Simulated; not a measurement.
# Atoms in La₃Se₄

La₃Se₄, cubic, space group I4̄3d (No. 220), a = 8.880 Å. Cell and atoms were relaxed with LDA.

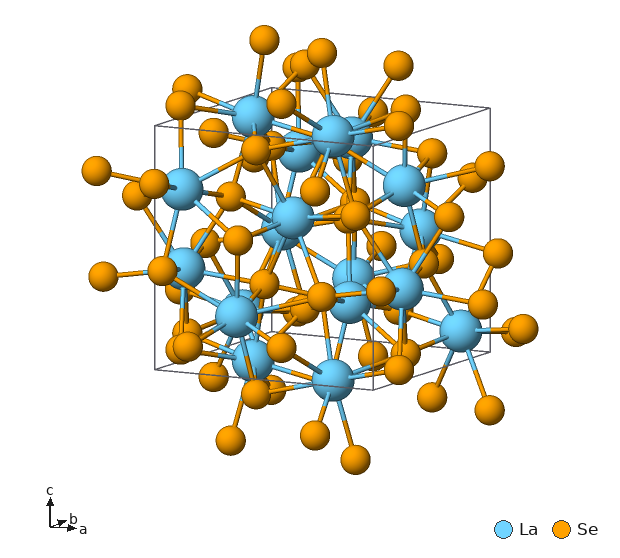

The frame is the conventional cell. Atoms beyond the cell are drawn where they complete the neighbours of those inside.

**How many Se atoms surround each La, and how far away?** Eight Se, four at 3.01 Å and four at 3.13 Å.

**And seen from Se: to which atoms is it bound?** To six La.

**Which formula do these two numbers give?** Each La has 8 bonds to Se and each Se has 6 to La, so there are 8/6 Se for each La: La₃Se₄.

The relaxed cell's volume is 5.8 % smaller than the measured one.

The run (cell relaxation, LDA, La3Se4, 14 atoms, k-mesh 4×4×4, cutoff 420 eV) took 45 s on 4 threads of Intel Xeon Platinum 8375C at 2.90GHz (Ice Lake), shared host.
